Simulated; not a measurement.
**Bilayer T-MnO2: surface electronic structure**

How far below the vacuum do the levels of bilayer T-MnO2 lie, and where along the normal do they sit?

Method: DFT, PBEsol+U, plane-wave PAW, default files, scalar-relativistic.

### Step 1. Starting point

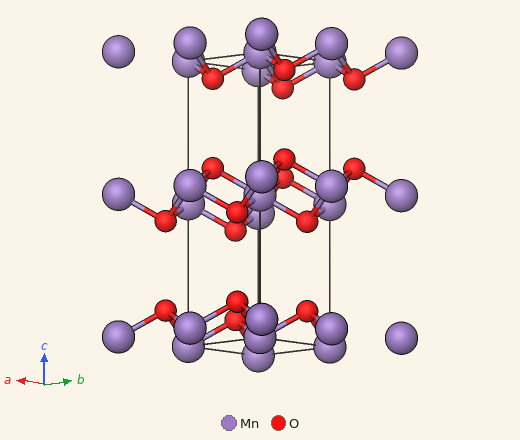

The cell as given, from a free direction (manganese light purple, oxygen red). 2×2×1 cells are drawn. Bonds to atoms that aren't drawn are left out. Some periodic images of atoms are drawn too.

Coordinates:

```cif
data_structure
_symmetry_space_group_name_H-M 'P6_3/mmc'
_symmetry_Int_Tables_number 194
_cell_length_a 2.8550
_cell_length_b 2.8550
_cell_length_c 10.2217
_cell_angle_alpha 90.000
_cell_angle_beta 90.000
_cell_angle_gamma 120.000
_cell_volume 72.15
loop_
_atom_site_label
_atom_site_type_symbol
_atom_site_symmetry_multiplicity
_atom_site_Wyckoff_symbol
_atom_site_fract_x
_atom_site_fract_y
_atom_site_fract_z
_atom_site_occupancy
Mn1 Mn 2 a 0.00000 0.00000 0.50000 1
O1 O 4 f 0.66667 0.33333 0.40686 1
```

### Step 2. The crystal that the slab is cut from

The crystal itself, as given and without relaxation, is the reference for what the surface changes.

Input file input.yaml:

```yaml
crystal:
  lattice:
    - [2.8549554371, 0.0, 0.0]
    - [-1.4274777185, 2.4724639352, 0.0]
    - [0.0, 0.0, 10.2217427273]
  atoms:
    - { symbol: Mn, position: [0.0, 0.0, 0.5], spin: 4.0 }
    - { symbol: Mn, position: [0.0, 0.0, 0.0], spin: 4.0 }
    - { symbol: O, position: [0.6666666667, 0.3333333333, 0.40685645] }
    - { symbol: O, position: [0.6666666667, 0.3333333333, 0.09314355] }
    - { symbol: O, position: [0.3333333333, 0.6666666667, 0.59314355] }
    - { symbol: O, position: [0.3333333333, 0.6666666667, 0.90685645] }
magnetization:
  spin_polarized: true
kpoints:
  mp_grid: { grid: [12, 12, 4] }
scf:
  occupations: { method: fermi_dirac, width: 0.05 }
  n_extra_bands: 4
hamiltonian:
  xc: pbesol
  pseudopotentials: { kind: paw }
  hubbard: [{ species: Mn, l: d, u_eff: 3.9 }]
output:
  forces: true
  stress: true
```

On the command line:

```
> dft run input.yaml --threads 4 --pin off --max-ram 12288MiB --backend cpu --events-out ev --progress --plain --runs-dir out
```

Numbers of over 12 decimals in the logs are rounded to 6 here.

Output:

```text
Warning: the band count 31 (scf.n_extra_bands) hosts the net moment |M| = 8.0000 μB (N_el = 54) but caps the reachable moment at 2·n_bands − N_el = 8.0000 μB, below the 38 bands that the automatic rule leaves for it — a moment growing past the seed, or the majority channel's smearing tail, pins there with fewer empty majority states than that count leaves; raise or omit scf.n_extra_bands unless the cap is intended
Mn: projections on atomic orbitals take those of the free atom [Ne] 3s2 3p6 3d5 4s2, of charge +0.00 (hamiltonian.pseudopotentials.projection_atoms); the dataset's partial waves leave at most 9.0e-7 of an orbital's norm unspanned inside its sphere
O: projections on atomic orbitals take those of the free atom [He] 2s2 2p4, of charge +0.00 (hamiltonian.pseudopotentials.projection_atoms); the dataset's partial waves leave at most 1.9e-8 of an orbital's norm unspanned inside its sphere
scf.n_extra_bands = 4 over 27 filled bands (N_el = 54.0): the run solves 31 bands
Engine: dft, x86_64-unknown-linux-gnu
Pseudopotentials: kind: paw
Pseudopotential: Mn, paw, valence charge 15, recommended cutoff 420 eV (normal), Mn.paw
Pseudopotential: O, paw, valence charge 6, recommended cutoff 420 eV (normal), O.paw
Functional definition: PBEsol
  exchange = pbesol_x
  correlation = pbesol_c
Crystal: 6 atoms, lattice volume = 72.153 Å³
Basis set: ecut = 420 eV, 1427 PW (Γ), exchange–correlation on 40×40×144 points (8 copies of the dense FFT grid, shifted against one another)
Bands: 31, of which v1, the nominal top of the filled ones, is band 27 counted from 1 (26 counted from 0)
Symmetry: 24 space group operations
Space group: P63/mmc (ITA 194), of the structure as read, at distance tolerance 4.2e-5 Å
Magnetic group: BNS 194.263 (UNI 1493), of the structure as read, at distance tolerance 4.2e-5 Å
k-points: 57 of 576
Non-local potential: Mn, projectors of the file, l = 0: 3, l = 1: 2, l = 2: 3, l = 3: 1
Non-local potential: O, projectors of the file, l = 0: 2, l = 1: 2, l = 2: 1
PAW form: soft (Blöchl's): semilocal exchange-correlation on the pseudo side does not see the compensation charge
PAW frozen core: Mn, regenerated for the run's functional, and the local potential with it (the file was generated under x = pbe(κ = 0.804, μ = 0.219515), c = pbe(β = 0.066725))
PAW frozen core: O, regenerated for the run's functional, and the local potential with it (the file was generated under x = pbe(κ = 0.804, μ = 0.219515), c = pbe(β = 0.066725))
PAW one-centre angular grid: Mn, 590 points (default); XC on 64 Gauss nodes
PAW one-centre angular grid: O, 110 points (default); XC on 64 Gauss nodes
Initial density: superposition of atomic densities (chi_scale 0.1, normalization cell, long waves kept (reshape's long-wave potential 0.21 eV rms))
Starting moments: Σ|m| = 8 μB on 2 of 6 sites
Initial wavefunctions: pseudopotential atomic-orbital guess
Functional: x = pbesol(κ = 0.804, μ = 0.123457), c = pbesol(β = 0.046)
SCF iter   1: F=—  HF=-9977.710151 eV  |F-HF|=—  |Δ(HF+E_count)|=         —  Δρ=1.09e-1 (↑9.72e-2 ↓1.09e-1)  dr2=3.21e1  dr2_m=5.50e-1  M=6.015 μB ∫|m|=7.358 μB  β_m=0.30  ethr=3.10e-3  ⟨swp⟩=4.4  Hψ=13580  notcnv=0
preconditioner: auto → none  [metal: Δε(μ)=0.078 eV  Ē_g=8.369 eV  σ=0.050 eV  W_gap=0.36  n_scr=14 (ndim 8)  ℏωp=26.9 eV  f_vac=0.193  D(μ)=0.37/eV (n_scr^D=2)  sad-step TF]
SCF iter   2: F=—  HF=-9974.708466 eV  |F-HF|=—  |Δ(HF+E_count)|=    3.00e0  Δρ=4.14e-2 (↑4.14e-2 ↓3.70e-2)  dr2=2.09e0  dr2_m=5.81e-1  M=6.000 μB ∫|m|=7.720 μB  β_m=0.30  ethr=3.10e-3  ⟨swp⟩=3.2  Hψ=8697  notcnv=0
SCF iter   3: F=—  HF=-9974.776856 eV  |F-HF|=—  |Δ(HF+E_count)|=   6.84e-2  Δρ=3.36e-2 (↑3.36e-2 ↓2.28e-2)  dr2=5.94e-1  dr2_m=3.31e-1  M=6.000 μB ∫|m|=7.615 μB  β_m=0.30  ethr=3.10e-3  ⟨swp⟩=2.8  Hψ=6136  notcnv=0
SCF iter   4: F=—  HF=-9975.103315 eV  |F-HF|=—  |Δ(HF+E_count)|=   3.26e-1  Δρ=2.13e-2 (↑2.13e-2 ↓1.30e-2)  dr2=5.77e-2  dr2_m=1.66e-1  M=6.000 μB ∫|m|=7.543 μB  β_m=0.30  ethr=1.10e-3  ⟨swp⟩=3.1  Hψ=6809  notcnv=0
SCF iter   5: F=—  HF=-9975.342582 eV  |F-HF|=—  |Δ(HF+E_count)|=   2.39e-1  Δρ=1.29e-2 (↑1.29e-2 ↓1.13e-2)  dr2=1.99e-2  dr2_m=9.26e-2  M=6.000 μB ∫|m|=7.465 μB  β_m=0.30  ethr=1.07e-4  ⟨swp⟩=2.7  Hψ=7100  notcnv=0
SCF iter   6: F=—  HF=-9975.442787 eV  |F-HF|=—  |Δ(HF+E_count)|=   1.00e-1  Δρ=1.11e-2 (↑1.11e-2 ↓8.35e-3)  dr2=1.57e-2  dr2_m=6.06e-2  M=6.000 μB ∫|m|=7.388 μB  β_m=0.30  ethr=3.68e-5  ⟨swp⟩=2.3  Hψ=5946  notcnv=0
SCF iter   7: F=—  HF=-9975.500423 eV  |F-HF|=—  |Δ(HF+E_count)|=   5.76e-2  Δρ=8.71e-3 (↑5.88e-3 ↓8.71e-3)  dr2=1.18e-2  dr2_m=3.36e-2  M=6.000 μB ∫|m|=7.335 μB  β_m=0.30  ethr=2.91e-5  ⟨swp⟩=2.2  Hψ=6541  notcnv=0
SCF iter   8: F=—  HF=-9975.532460 eV  |F-HF|=—  |Δ(HF+E_count)|=   3.20e-2  Δρ=7.52e-3 (↑7.52e-3 ↓5.75e-3)  dr2=3.30e-3  dr2_m=2.89e-2  M=6.000 μB ∫|m|=7.270 μB  β_m=0.30  ethr=2.18e-5  ⟨swp⟩=2.5  Hψ=5805  notcnv=0
SCF iter   9: F=—  HF=-9975.553876 eV  |F-HF|=—  |Δ(HF+E_count)|=   2.14e-2  Δρ=6.28e-3 (↑6.28e-3 ↓4.98e-3)  dr2=1.51e-3  dr2_m=2.09e-2  M=6.000 μB ∫|m|=7.221 μB  β_m=0.30  ethr=6.11e-6  ⟨swp⟩=2.1  Hψ=5859  notcnv=0
SCF iter  10: F=—  HF=-9975.567212 eV  |F-HF|=—  |Δ(HF+E_count)|=   1.33e-2  Δρ=4.97e-3 (↑4.97e-3 ↓4.61e-3)  dr2=1.05e-4  dr2_m=1.52e-2  M=6.000 μB ∫|m|=7.178 μB  β_m=0.30  ethr=2.80e-6  ⟨swp⟩=2.0  Hψ=6318  notcnv=0
SCF iter  11: F=—  HF=-9975.575912 eV  |F-HF|=—  |Δ(HF+E_count)|=   8.70e-3  Δρ=4.28e-3 (↑3.93e-3 ↓4.28e-3)  dr2=9.88e-5  dr2_m=1.11e-2  M=6.000 μB ∫|m|=7.141 μB  β_m=0.30  ethr=1.95e-7  ⟨swp⟩=2.8  Hψ=7637  notcnv=0
Mixer restart at iter 11: flushing history
spin-set hold released at iteration 11 (site moments contracting): the magnetisation degrees of freedom join the quasi-Newton model from the next iteration; the mixer history was flushed
SCF iter  12: F=—  HF=-9975.581725 eV  |F-HF|=—  |Δ(HF+E_count)|=   5.81e-3  Δρ=4.11e-3 (↑4.11e-3 ↓3.31e-3)  dr2=4.52e-4  dr2_m=9.09e-3  M=6.000 μB ∫|m|=7.107 μB  β_m=0.58  ethr=1.83e-7  ⟨swp⟩=2.5  Hψ=7127  notcnv=0
SCF iter  13: F=—  HF=-9975.600969 eV  |F-HF|=—  |Δ(HF+E_count)|=   1.92e-2  Δρ=5.90e-3 (↑3.26e-3 ↓5.90e-3)  dr2=5.71e-2  dr2_m=1.31e-3  M=6.000 μB ∫|m|=7.011 μB  β_m=0.20  ethr=1.83e-7  ⟨swp⟩=4.0  Hψ=10547  notcnv=0  recentre
SCF iter  14: F=—  HF=-9975.591214 eV  |F-HF|=—  |Δ(HF+E_count)|=   9.76e-3  Δρ=2.33e-3 (↑2.14e-3 ↓2.33e-3)  dr2=3.64e-5  dr2_m=3.30e-3  M=6.000 μB ∫|m|=7.021 μB  β_m=0.52  ethr=1.83e-7  ⟨swp⟩=3.7  Hψ=10094  notcnv=0
SCF iter  15: F=—  HF=-9975.595583 eV  |F-HF|=—  |Δ(HF+E_count)|=   4.37e-3  Δρ=2.94e-4 (↑1.17e-4 ↓2.94e-4)  dr2=3.26e-5  dr2_m=2.62e-5  M=6.000 μB ∫|m|=6.901 μB  β_m=0.57  ethr=6.75e-8  ⟨swp⟩=3.9  Hψ=10241  notcnv=0
SCF iter  16: F=—  HF=-9975.595598 eV  |F-HF|=—  |Δ(HF+E_count)|=   1.51e-5  Δρ=4.83e-5 (↑4.83e-5 ↓3.34e-5)  dr2=7.26e-7  dr2_m=9.03e-7  M=6.000 μB ∫|m|=6.893 μB  β_m=0.74  ethr=6.04e-8  ⟨swp⟩=1.9  Hψ=5432  notcnv=0
SCF iter  17: F=—  HF=-9975.595599 eV  |F-HF|=—  |Δ(HF+E_count)|=   1.06e-6  Δρ=2.18e-5 (↑9.42e-6 ↓2.18e-5)  dr2=2.41e-7  dr2_m=1.00e-7  M=6.000 μB ∫|m|=6.893 μB  β_m=0.69  ethr=1.34e-9  ⟨swp⟩=2.9  Hψ=7078  notcnv=0
SCF iter  18: F=-9975.595599 eV  HF=-9975.595599 eV  |F-HF|=1.83e-8  |Δ(HF+E_count)|=   1.03e-8  Δρ=5.52e-6 (↑5.52e-6 ↓2.58e-6)  dr2=3.01e-8  dr2_m=5.11e-9  M=6.000 μB ∫|m|=6.893 μB  ethr=1.85e-10  ⟨swp⟩=4.5  Hψ=13344  notcnv=0
SCF 1 converged in 18 iterations: F = -9975.595599 eV  dr2 = 3.01e-8
  greatest PAW one-centre occupation: 1.000 electrons in one spin orbital (limit 2), on the Mn atom at site 1 (counted from 0), in its partial waves of l = 1
SCF converged after 18 iterations
Magnetization: 6.0000 μB (30.0000 up, 24.0000 down)
Absolute magnetization: 6.8959 μB (∫|ρ↑−ρ↓|, with the PAW one-centre terms)
Spin contamination: 0.2310 ħ² per cell (⟨S²⟩ above its minimum at these occupations)
Per-site moments (μB) at R_I (Å): [(2.756106, 0.785203), (2.756106, 0.785203), (-0.094810, 0.785203), (-0.094810, 0.785203), (-0.094810, 0.785203), (-0.094810, 0.785203)]
Free energy (F): -9975.595599 eV
Harris-Foulkes:  -9975.595599 eV  (|F-HF|=1.83e-8)
Internal energy: -9975.595599 eV  (E = F + TS)
E sigma→0 (E₀):  -9975.595599 eV
Fermi energy:    6.696182 eV
--- Per-component energies (eV) ---
  E_band       = -821.225828
  E_kinetic    = 1295.559531
  E_local      = -8281.729495  (includes V_loc(G=0)·N_el)
  E_nonlocal   = 671.201715
  E_hartree    = 3441.038708
  E_xc         = -515.782140
  E_vxc        = -662.229340  (∫ρ·V_xc dr)
  E_hubbard    = 4.790557  (on-site DFT+U / exact-exchange correction)
  E_vhub       = -10.037324  (the Hubbard potential's part of the band-sum identity)
  E_paw        = -3138.436817  (= ΣΔE_a)
  E_vpaw       = -716.084653  (= ΣTr[D̂ρ^β])
  E_aug_tail   = 0.009550  (compensation charges beyond the density's cutoff)
  E_ewald      = -3452.727662
  E_core_change = 0.480452  (= ΣΔE_core)
  E_smearing   = -0.000000  (= −TS)
  E_closure    = 0.000000  (closes the sum)
  Σ components = -9975.595599   (vs F -9975.595599, Δ=0.00e0)
--- Forces (eV/Å), atoms counted from 1 ---
  atom   1  Mn     0.00000000     0.00000000     0.00000000
  atom   2  Mn     0.00000000    -0.00000000    -0.00000000
  atom   3  O     -0.00000000     0.00000000    -0.06551085
  atom   4  O     -0.00000000     0.00000000     0.06551085
  atom   5  O      0.00000000    -0.00000000     0.06551085
  atom   6  O      0.00000000    -0.00000000    -0.06551085
  max |Σ_I F_I| component: 1.85e-17 eV/Å
--- Stress (GPa, compression-positive) ---
        3.394025       0.000000       0.000000
        0.000000       3.394025       0.000000
        0.000000       0.000000       1.202868
  P = ⅓ Tr σ = 2.6636 GPa (26.636 kbar)
Occupation matrices written to <dir>
```

Wall time 6.5 s (4 threads of Intel Xeon Platinum 8488C (Sapphire Rapids), shared host); peak memory 0.66 GiB.

In the SCF lines HF is the Harris–Foulkes energy and dr2 the Hartree energy of the density residual, in eV; the loop may stop once dr2 is under the threshold and the program's other checks hold. Hψ counts applications of the Hamiltonian.

This step gave:

| Item | Value |
| --- | --- |
| free energy | -9975.5956 eV |
| Fermi energy | 6.696 eV |
| gap by band count | 1.996 eV |
| magnetization | 6.000 μB |
| absolute magnetization | 6.896 μB |
| site moments | 2.756, 2.756, -0.09481, -0.09481, -0.09481, -0.09481 μB |
| symmetry operations | 24 |
| pressure | 2.664 GPa |

This run is spin-polarised, with a net moment of 6.00 μB a cell.

(Continued in part 2 of 4.)

[Logs are printed without paths, hosts, clocks, repeated set-up lines and the standing remarks that a program may print on its own settings, such as how far it seeks lower states.]

[Hosts, paths, dates, database ids (printed as entryN), source tags and the programs' standing remarks are cut or masked in the printed files.]

[Maps of the electrostatic potential energy from the program leave out the sawtooth potential of an applied field or a dipole correction, so their vacuum need not be flat; work functions include it.]
